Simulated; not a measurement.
# Charge state +1 of V_N in AlN (P6_3mc)

Wanted: the geometry of V_N at charge +1 in AlN (P6_3mc), and the states that it brings. We take a cell of 128 host atoms with 1 N taken out.

Main program and level: unnamed code; plane-wave PAW DFT, PBEsol; relaxation of all atoms of a supercell at fixed charge in a uniform background; PAW set soft_1.

## (1) Set-up

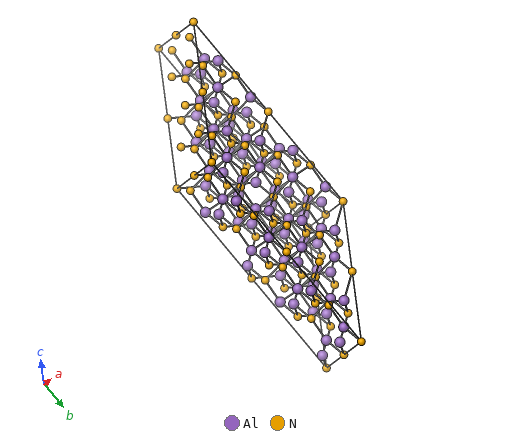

The cell as given, slightly off an axis (aluminium purple, nitrogen orange). Bonds to atoms that aren't drawn are left out. Some periodic images of atoms are drawn too.

The cell holds 127 atoms: 64 Al and 63 N. Cell: a = 14.686 Å, b = 14.686 Å, c = 11.753 Å, α = 125.1°, β = 125.1°, γ = 94.5°. It derives from AlN (space group P6_3mc). Nearest the centre at fractional (0.554, 0.637, 0.750): Al102 at 1.89 Å, Al55 at 1.89 Å, Al117 at 1.89 Å, Al51 at 1.90 Å, N112 at 3.07 Å, N124 at 3.07 Å, N109 at 3.07 Å, N32 at 3.07 Å. The cell carries charge +1.

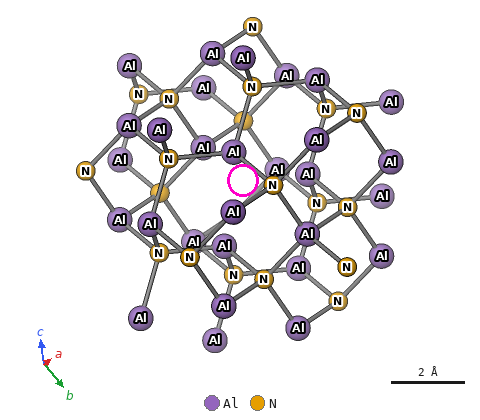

The atoms within 5 Å of the centre. A ring marks the centre wherever it is empty.

Known beforehand: the electronic dielectric constant, (4.50, 4.50, 4.73), and the static one, (8.20, 8.20, 9.74), computed on the host (DFPT, PBEsol).

The cell's shortest repeat is 11.8 Å.

## (2) Geometry, PBEsol

Random displacements of about 0.04 Å break the site symmetry at the start, so that the relaxation can reach a distorted minimum if there is one. Forces are taken at one point at (¼, ¼, ¼). The cell holds 1 electron fewer than the neutral one, with a uniform background that keeps it neutral on the whole.

qp1.relax/input.yaml

```yaml
crystal:
  lattice:
    - [-4.67041106, 2.69646303, 4.9836768]
    - [4.67041106, -2.69646303, 4.9836768]
    - [1.55680365, 2.69646308, -4.9836768]
  atoms:
    - { symbol: Al, position: [0.416184, 0.08285, 0.0] }
    - { symbol: Al, position: [0.416184, 0.58285, 0.5] }
    - { symbol: Al, position: [0.916184, 0.08285, 0.5] }
    - { symbol: Al, position: [0.916184, 0.58285, 0.0] }
    - { symbol: Al, position: [0.33285, 0.166184, 0.5] }
    - { symbol: Al, position: [0.33285, 0.666184, 0.0] }
    - { symbol: Al, position: [0.83285, 0.166184, 0.0] }
    - { symbol: Al, position: [0.83285, 0.666184, 0.5] }
    - { symbol: "N", position: [0.10715, 0.273816, 0.5] }
    - { symbol: "N", position: [0.10715, 0.773816, 0.0] }
    - { symbol: "N", position: [0.60715, 0.273816, 0.0] }
    - { symbol: "N", position: [0.60715, 0.773816, 0.5] }
    - { symbol: "N", position: [0.023816, 0.35715, 0.0] }
    - { symbol: "N", position: [0.023816, 0.85715, 0.5] }
    - { symbol: "N", position: [0.523816, 0.35715, 0.5] }
    - { symbol: "N", position: [0.523816, 0.85715, 0.0] }
  supercell: [2, 2, 2]
  defects: [{ vacancy: 120 }]
total_charge: 1
basis:
  ecutwfc: 420
  xc_grid: 2
hamiltonian:
  xc: pbesol
  pseudopotentials: { kind: paw, paw: { folder: soft_1 }, xc_functional: pbe }
kpoints:
  mp_grid: { grid: [1, 1, 1], shift: [0.25, 0.25, 0.25] }
scf:
  occupations: { method: fixed }
  max_iter: 60
output:
  forces: true
  charged_corrections:
    epsilon: [4.5, 4.5, 4.73]
    static_epsilon: [8.2, 8.2, 9.74]
    defect_position: [0.553575, 0.636908, 0.75]
relax:
  f_tol: 0.015
  max_steps: 60
  random_displacement: { amplitude: 0.04, seed: 6368 }
checkpoint:
  write: "../qp1.relax.run"
  compress: false
  write_wavefunctions: true
  write_every: 100000
```

Started as:

```bash
$ dft run input.yaml --threads 32 --pin off --max-ram 84787MiB --backend cuda --events-out ev --progress --plain --runs-dir out --max-vram 78GiB
```

Numbers of over 12 decimals in the logs are rounded to 6 here.

Log:

```text
[... repeated set-up lines and file paths are left out, and long positions are rounded to six places ...]
Engine: dft, aarch64-unknown-linux-gnu
Pseudopotentials: kind: paw
Pseudopotential: Al, paw, valence charge 3, recommended cutoff 420 eV (normal), soft_1/Al.paw
Pseudopotential: N, paw, valence charge 5, recommended cutoff 420 eV (normal), soft_1/N.paw
Functional definition: PBEsol
  exchange = pbesol_x
  correlation = pbesol_c
[...]
Crystal: 127 atoms, lattice volume = 1338.931 Å³
Basis set: ecut = 420 eV, 26161 PW (Γ), exchange–correlation on 200×200×160 points (8 copies of the dense FFT grid, shifted against one another)
Bands: 380, of which v1, the nominal top of the filled ones, is band 253 counted from 1 (252 counted from 0)
Symmetry: 1 space group operations
k-points: 1
Non-local potential: Al, projectors of the file, l = 0: 2, l = 1: 2, l = 2: 1
Non-local potential: N, projectors of the file, l = 0: 2, l = 1: 2, l = 2: 1
PAW form: soft (Blöchl's): semilocal exchange-correlation on the pseudo side does not see the compensation charge
PAW frozen core: Al, regenerated for the run's functional, and the local potential with it (the file was generated under x = pbe(κ = 0.804, μ = 0.219515), c = pbe(β = 0.066725))
PAW frozen core: N, regenerated for the run's functional, and the local potential with it (the file was generated under x = pbe(κ = 0.804, μ = 0.219515), c = pbe(β = 0.066725))
PAW one-centre angular grid: Al, 110 points (default); XC on 64 Gauss nodes
PAW one-centre angular grid: N, 110 points (default); XC on 64 Gauss nodes
Initial density: superposition of atomic densities (chi_scale 0.1, normalization cell, long waves kept (reshape's long-wave potential 0.18 eV rms))
Initial wavefunctions: pseudopotential atomic-orbital guess
[...]
Functional: x = pbesol(κ = 0.804, μ = 0.123457), c = pbesol(β = 0.046)
SCF iter   1: F=—  HF=-57694.542744 eV  |Δ(HF+E_count)|=         —  Δρ=1.32e-1  dr2=2.88e2  Hψ=1186
preconditioner: auto → Resta (q_TF=auto, 2.320 Å⁻¹)  ε∞=3.6  [insulator: Δε(μ)=3.761 eV  Ē_g=14.132 eV  n_scr=288 (ndim 8)  ℏωp=22.8 eV  f_vac=0.000  ε∞_Penn≈3.6]
SCF iter   2: F=—  HF=-57610.312942 eV  |Δ(HF+E_count)|=    8.42e1  Δρ=4.51e-2  dr2=1.51e1  Hψ=730
[...]
SCF iter   9: F=-57605.835198 eV  HF=-57605.835199 eV  |Δ(HF+E_count)|=   2.95e-6  Δρ=9.73e-6  dr2=1.20e-6  Hψ=890
SCF 1 converged in 9 iterations: F = -57605.835198 eV  dr2 = 1.20e-6
  greatest PAW one-centre occupation: 0.792 electrons in one spin orbital (limit 2), on the N atom at site 93 (counted from 0), in its partial waves of l = 0
relax step   1: F+E_penalty+E_count = -57605.83519792 eV  Δ(F+E_penalty+E_count) = +0.000e0 eV  max|allowed force component| = 1.533e0 eV/Å  Δτ_max = 0.0000 Å  (9 SCF iters, dr2 threshold 5.63e-6 eV, accepted)
[... the SCF cycles and remarks between the steps are left out from here to the last step ...]
relax step   2: F+E_penalty+E_count = -57607.32798622 eV  Δ(F+E_penalty+E_count) = -1.493e0 eV  max|allowed force component| = 8.662e-1 eV/Å  Δτ_max = 0.0688 Å  (5 SCF iters, dr2 threshold 1.00e-4 eV, accepted)
relax step   3: F+E_penalty+E_count = -57607.93761124 eV  Δ(F+E_penalty+E_count) = -6.096e-1 eV  max|allowed force component| = 5.835e-2 eV/Å  Δτ_max = 0.0388 Å  (5 SCF iters, dr2 threshold 4.69e-5 eV, accepted)
relax step   4: F+E_penalty+E_count = -57607.93932017 eV  Δ(F+E_penalty+E_count) = -1.709e-3 eV  max|allowed force component| = 3.234e-2 eV/Å  Δτ_max = 0.0080 Å  (6 SCF iters, accepted)
[...]
SCF iter   1: F=—  HF=-57607.939910 eV  |Δ(HF+E_count)|=         —  Δρ=1.19e-4  dr2=2.60e-4  Hψ=710
[...]
SCF iter   2: F=—  HF=-57607.939842 eV  |Δ(HF+E_count)|=   6.83e-5  Δρ=6.18e-5  dr2=6.51e-5  Hψ=388
SCF iter   3: F=—  HF=-57607.939407 eV  |Δ(HF+E_count)|=   4.35e-4  Δρ=2.30e-5  dr2=6.76e-6  Hψ=465
SCF iter   4: F=—  HF=-57607.939405 eV  |Δ(HF+E_count)|=   1.57e-6  Δρ=5.78e-6  dr2=3.53e-7  Hψ=515
SCF iter   5: F=-57607.939405 eV  HF=-57607.939405 eV  |Δ(HF+E_count)|=   3.66e-8  Δρ=1.33e-6  dr2=2.55e-8  Hψ=890
SCF 5 converged in 5 iterations: F = -57607.939405 eV  dr2 = 2.55e-8
relax step   5: F+E_penalty+E_count = -57607.93940488 eV  Δ(F+E_penalty+E_count) = -8.471e-5 eV  max|allowed force component| = 8.899e-3 eV/Å  Δτ_max = 0.0054 Å  (5 SCF iters, accepted)
[...]
NSCF: frozen V_eff on 1 k-points
the band table was solved once a step of the walk had ended and its energy, with any forces and stress, was formed, with the checks that follow a solve (2315 applications of the Hamiltonian). They found nothing against the state; [...]
SCF converged after 5 iterations
Free energy (F): -57607.939405 eV
Harris-Foulkes:  -57607.939405 eV  (|F-HF|=1.44e-8)
Internal energy: -57607.939405 eV  (E = F + TS)
E sigma→0 (E₀):  -57607.939405 eV
Fermi energy:    7.273847 eV
--- Per-component energies (eV) ---
  E_band       = 876.253480
  E_kinetic    = 9830.309117
  E_local      = -13474.552859  (includes V_loc(G=0)·N_el)
  E_nonlocal   = 2833.241489
  E_hartree    = 4966.211319
  E_xc         = -6199.360268
  E_vxc        = -6724.106697  (∫ρ·V_xc dr)
  E_paw        = -37018.014930  (= ΣΔE_a)
  E_vpaw       = -1521.116370  (= ΣTr[D̂ρ^β])
  E_aug_tail   = 0.052811  (compensation charges beyond the density's cutoff)
  E_ewald      = -18548.821210
  E_core_change = 2.995125  (= ΣΔE_core)
  E_smearing   = -0.000000  (= −TS)
  E_closure    = 0.000000  (closes the sum)
  E_deformation_potential = 17.062512  (in the stress; not in F)
  Σ components = -57607.939405   (vs F -57607.939405, Δ=0.00e0)
--- Forces (eV/Å), atoms counted from 1 ---
  atom   1  Al     0.00446396    -0.00285027     0.00040514
  atom   2  Al     0.00090073    -0.00334092     0.00172943
  [... 4 atoms left out ...]
  [... 121 more lines of this table ...]
  max |Σ_I F_I| component: 4.90e-5 eV/Å
--- Charged-cell corrections in eV (Makov–Payne, q = +1.000 e, ε = [8.200, 8.200, 9.740]) ---
  F (periodic)     = -57607.939405  (uncorrected; the corrections below are reported, never added to it)
  E_corr1          = +0.216357  (monopole, q²α_M/2ε̄L, of the cell on which ε is isotropic)
  F Makov-Payne    = -57607.723048  (F + E_corr1; no measured alignment; for a localised charge, not one spread in a band: unchecked)
  no potential alignment in this run, which stands beside a crystal: run the host's input off dft write-host-input, and read the two finished runs by dft place-levels (neither reads a slab, a wire or a sheet, whose cell leaves a vacuum)
--- Band table (eV) ---
  k-point 0: bands = ["-7.9042", "-7.8778", "-7.5410", "-7.5061", "-7.4656", "-7.4275", "-7.1182", "-7.0920", "-6.8948", "-6.8906", [... rest cut ...]
--- Relaxed structure (5 steps of the walk, 5 accepted, 0 SCFs on fresh bases) ---
  F+E_penalty+E_count = -57607.93940488 eV   max|allowed force component| = 8.899e-3 eV/Å
  atoms:
    - { symbol: Al, position: [0.207596, 0.040669, -0.001438] }
    - { symbol: Al, position: [0.207092, 0.289739, 0.247604] }
    [... 4 atoms left out ...]
  [... 121 more lines of this table ...]
```

Run time: 5.2 s. Hardware: 1 × NVIDIA GB200 with 32 threads of Arm Neoverse V2, shared host; peak memory 1.6 GiB; 20 s of CPU time.

Relaxation path:

| step | energy less that of the first step (eV) | largest force component (eV/Å) |
| --- | --- | --- |
| 1 | 0.0000 | 1.5330 |
| 2 | -1.4928 | 0.8662 |
| 3 | -2.1024 | 0.0583 |
| 4 | -2.1041 | 0.0323 |
| 5 | -2.1042 | 0.0089 |

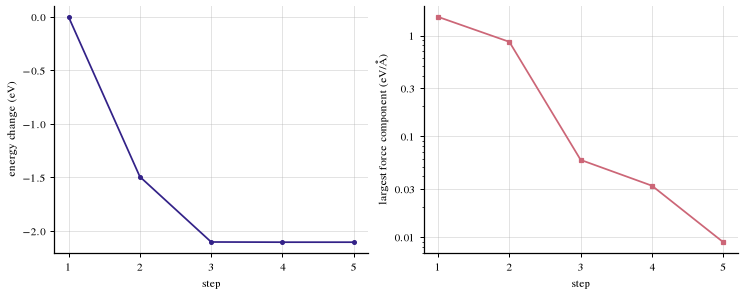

Energy and largest force along the relaxation.

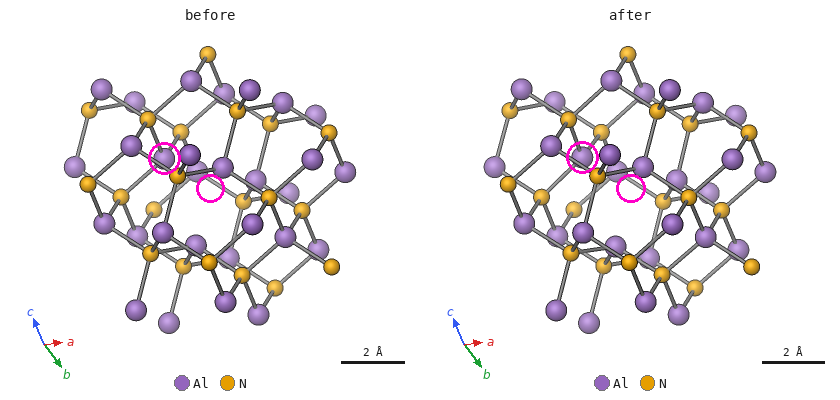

Before and after: the atoms that start within 5 Å of the centre. Al51, which moves most, is ringed if it is among them. A ring with no atom in it marks the empty centre.

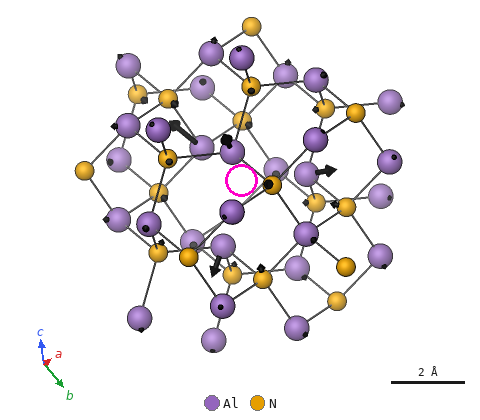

Displacements in the relaxation from the typed sites near the centre, exaggerated, the mean shift taken out; the longest in the cell stands for 0.08 Å. A ring marks the centre wherever it is empty.

The atoms that moved most (Å, from the sites as typed, ahead of the random displacement, the mean shift of all atoms taken out):

| atom | dx | dy | dz | length |
| --- | --- | --- | --- | --- |
| Al51 | 0.001 | 0.000 | -0.085 | 0.085 |
| Al117 | -0.037 | 0.021 | 0.005 | 0.043 |
| Al102 | 0.036 | 0.020 | 0.008 | 0.042 |
| Al55 | 0.001 | -0.041 | 0.008 | 0.042 |
| N126 | 0.010 | -0.006 | -0.017 | 0.020 |
| N94 | 0.000 | 0.000 | 0.017 | 0.017 |
| N124 | 0.000 | 0.011 | -0.013 | 0.017 |
| N112 | -0.009 | -0.005 | -0.013 | 0.017 |

The largest force component ends at 0.0089 eV/Å, within the tolerance of 0.015 eV/Å. The energy fell by 2.10 eV, counted from the randomly displaced start.

The atoms nearest to the centre after the run:

| atom | distance (Å) |
| --- | --- |
| Al102 | 1.929 |
| Al117 | 1.934 |
| Al55 | 1.938 |
| Al51 | 1.987 |
| N112 | 3.054 |
| N126 | 3.054 |
| N109 | 3.057 |
| N94 | 3.058 |
| N124 | 3.059 |
| N32 | 3.063 |
| Al114 | 3.092 |
| N108 | 3.098 |
| N106 | 3.101 |
| N107 | 3.101 |
| N59 | 3.107 |
| N90 | 3.107 |

## (3) A series in cutoff

qp1.e250/input.yaml

```yaml
crystal:
  checkpoint: "../qp1.relax.run"
  host: checkpoint
total_charge: 1
basis:
  ecutwfc: 250
  xc_grid: 2
hamiltonian:
  xc: pbesol
  pseudopotentials: { kind: paw, paw: { folder: soft_1 }, xc_functional: pbe }
kpoints:
  mp_grid: { grid: [1, 1, 1], shift: [0.25, 0.25, 0.25] }
scf:
  occupations: { method: fixed }
  max_iter: 60
output:
  forces: true
  charged_corrections:
    epsilon: [4.5, 4.5, 4.73]
    static_epsilon: [8.2, 8.2, 9.74]
    defect_position: [0.553575, 0.636908, 0.75]
  eigenvalues: true
checkpoint:
  write: "../qp1.e250.run"
  compress: false
  write_wavefunctions: false
  write_every: 100000
```

Single points on the same structure, on 1 × NVIDIA GB200 with 32 threads of Arm Neoverse V2, shared host:

| setting | threads | energy less the last (eV) | largest force (eV/Å) | SCF cycles | time | peak memory (GiB) |
| --- | --- | --- | --- | --- | --- | --- |
| ecutwfc 250 | 32 | 55.5971 | 0.167 | 10 | 1.7 s | 1.4 |
| ecutwfc 300 | 32 | 13.1879 | 0.022 | 10 | 2.1 s | 1.3 |
| ecutwfc 350 | 32 | 2.8702 | 0.010 | 10 | 1.6 s | 1.4 |
| ecutwfc 420 | 32 | 0.1929 | 0.009 | 10 | 1.7 s | 1.4 |
| ecutwfc 500 | 32 | 0.0453 | 0.009 | 10 | 2.2 s | 1.5 |
| ecutwfc 600 | 32 | 0.0158 | 0.009 | 10 | 2 s | 1.5 |
| ecutwfc 750 | 32 | 0.0000 | 0.009 | 10 | 2.2 s | 1.7 |

## (4) Summary of results

```yaml
charge: +1
total_moment: none, the run has no spin polarisation
energy_gained_in_the_first_finished_relaxation_of_this_state_as_set_up: 2.10 eV, from the randomly displaced start
largest_displacement_from_the_ideal_sites: 0.08 Å
atoms_nearest_to_the_centre: Al 1.93, Al 1.93, Al 1.94, Al 1.99, N 3.05, N 3.05, N 3.06, N 3.06, N 3.06, N 3.06, Al 3.09, N 3.10, N 3.10, N 3.10 Å
```

**Reading.** At charge +1 the cell relaxes by 2.10 eV from its start (a figure that depends in part on that start) in its first finished relaxation; after the last one (PBEsol) atoms stand up to 0.08 Å from the ideal sites. The energy fell by 2.104 eV from the randomly displaced start; against the sites as typed, Al51 ends farthest off, by 0.08 Å, once the mean shift is taken out. The character of the states at the filling edge was not obtained, because no run with that analysis finished for this charge. Limits: one k-point off the zone centre stands for the whole zone; PBEsol makes the gap too small and tends to spread out bound carriers.

[Logs are printed without paths, hosts, clocks, repeated set-up lines and the standing remarks that a program may print on its own settings, such as how far it seeks lower states.]

[Hosts, paths, dates, database ids (printed as entryN), source tags and the programs' standing remarks are cut or masked in the printed files.]

[A defect's name tells the site on which it was built; relaxed atoms can leave that site.]

[For some hosts the program warned that the k-mesh of the response run may be too coarse for force constants and the static dielectric constant; such warnings are not shown here.]
